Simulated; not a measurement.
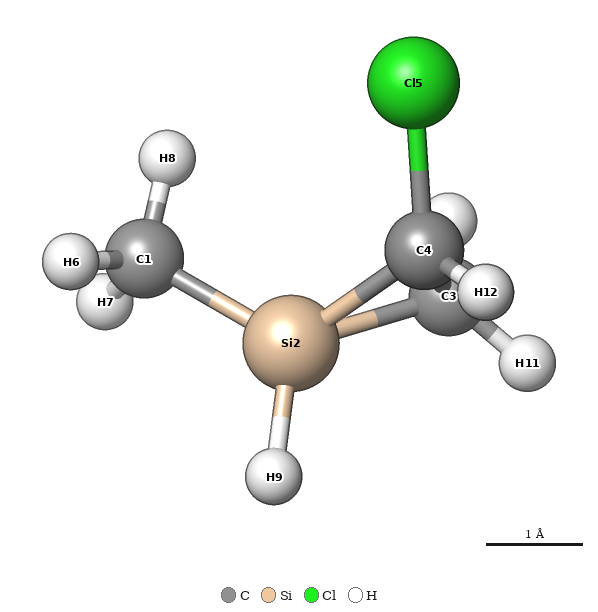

*The input geometry (ball-and-stick view, seen at a tilt; atoms are numbered from 1 in the order of the input).*

## Single-point calculation, with input and output: C3H7ClSi

System: C3H7ClSi.
Method: RKS PBE0-D4/def2-TZVPP.

The geometry comes from this level: PBE0-D4/def2-TZVP.

Input file:
```yaml
crystal:
  periodic: [false, false, false]
  atoms:
    - {symbol: C, position_ang: [-1.776588, -0.097610, 0.500569]}
    - {symbol: Si, position_ang: [0.059361, -0.089242, 0.768408]}
    - {symbol: C, position_ang: [1.180789, -0.753017, -0.546646]}
    - {symbol: C, position_ang: [1.150298, 0.781537, -0.451048]}
    - {symbol: Cl, position_ang: [0.487410, 1.652051, -1.836741]}
    - {symbol: H, position_ang: [-2.254003, 0.702378, 1.070641]}
    - {symbol: H, position_ang: [-2.218002, -1.048294, 0.806948]}
    - {symbol: H, position_ang: [-1.988569, 0.061721, -0.558494]}
    - {symbol: H, position_ang: [0.518476, -0.125551, 2.175801]}
    - {symbol: H, position_ang: [0.706211, -1.162554, -1.433889]}
    - {symbol: H, position_ang: [2.135318, -1.222403, -0.330142]}
    - {symbol: H, position_ang: [2.076400, 1.245783, -0.131405]}
basis:
  gaussian: {orbitals: def2-TZVPP}
hamiltonian: {xc: pbe0, dispersion: d4}
output: {orbitals: {seedname: orbitals}}
```

Machine: 4 threads of Arm Neoverse V1, 23 GiB of memory available, shared host.

Launch command:
```bash
dft run in.yaml --threads 4 --pin off --events-out ev --progress --plain --max-ram 10444MiB
```

The program's output:
```
Functional definition: PBE0
  name "PBE0"
  cite "Adamo & Barone, J. Chem. Phys. 110, 6158 (1999) doi:10.1063/1.478522"
  cite "Perdew, Burke & Ernzerhof, Phys. Rev. Lett. 77, 3865 (1996) doi:10.1103/PhysRevLett.77.3865"
  parent pbe
  parameter a = 0.25
  parameter kappa = 0.804
  parameter beta = 0.06672455060314922
  exchange = (1 - a)*pbe_x(kappa = kappa, mu = beta*pi^2/3) + a*exact_x
  correlation = pbe_c(beta = beta)
1569 factors; their error is unknown
mean field evaluation 1: about -23603.7182 eV, gradient 7.1e1 eV
mean field evaluation 2: about -23593.2052 eV, gradient 9.2e1 eV
mean field evaluation 4: about -23615.1558 eV, gradient 5.8e0 eV
mean field evaluation 8: about -23615.2319 eV, gradient 8.1e-2 eV
mean field evaluation 16: about -23615.2692 eV, gradient 4.7e-5 eV
mean field -23615.26918924 eV, -867.8451357003 hartree, gradient 4.7e-5 eV, S^2 0.000000; 0 other end points of the search recorded, 0 dependent functions left out
reference -23615.26922265 eV, -867.8451369281 hartree; 28, 28 occupied and 247, 247 virtual orbitals, 1569 factors
Total energy: -23615.51169657 eV, -867.8540476803 hartree
```

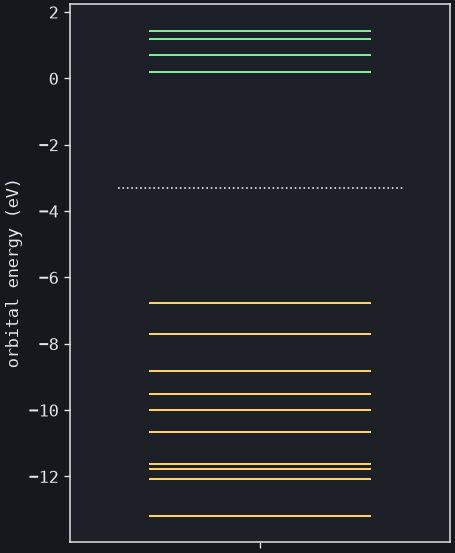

*Orbital energies near the frontier; the dotted line parts filled from empty levels, and levels within 0.02 eV of each other stand side by side.*

Highest filled −6.78 eV, lowest empty 0.19 eV, 6.97 eV apart.

Summary:

```csv
quantity,value
outcome,converged
total energy,−23615.5117 eV
mean-field energy,−23615.2692 eV
dispersion energy,−0.2425 eV
SCF solution under orbital rotations,stable
HOMO,−6.78 eV
LUMO,0.19 eV
wall time,3.8 s (CPU time 14 s)
peak memory,0.77 GiB
```
